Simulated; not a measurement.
# The crystal structure of Ga₃Cl₇

Ga₃Cl₇, orthorhombic, space group Pna2₁ (No. 33), a = 12.027 Å, b = 8.786 Å and c = 10.868 Å. Cell and atoms were relaxed with r²SCAN.

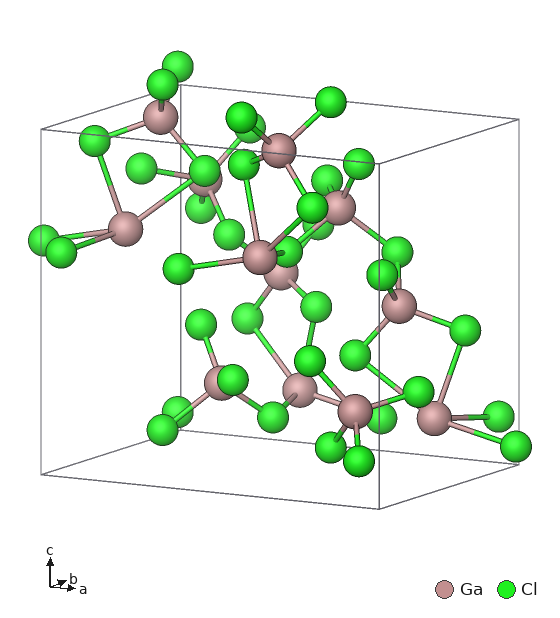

Thin lines mark the conventional cell. Atoms beyond the cell are drawn where they complete the neighbours of those inside.

Of the 12 Ga atoms in the cell, 4 have four Cl neighbours, three at 2.93–2.96 Å and one at 3.13 Å. The other 8 have four Cl neighbours, 2.13–2.33 Å away, at the corners of a distorted tetrahedron. The bonds link all atoms into one three-dimensional net.

With 4 formula units in a cell of 1148.4 Å³ the density is 2.65 g/cm³. The structure is taken as given: this run doesn't tell whether it is the form that the compound takes at room conditions.

Cost of the run (cell relaxation, r2SCAN, Ga3Cl7, 40 atoms, k-mesh 3×3×3, cutoff 500 eV): 22 min of wall time on 4 threads of Arm Neoverse V2, shared host.
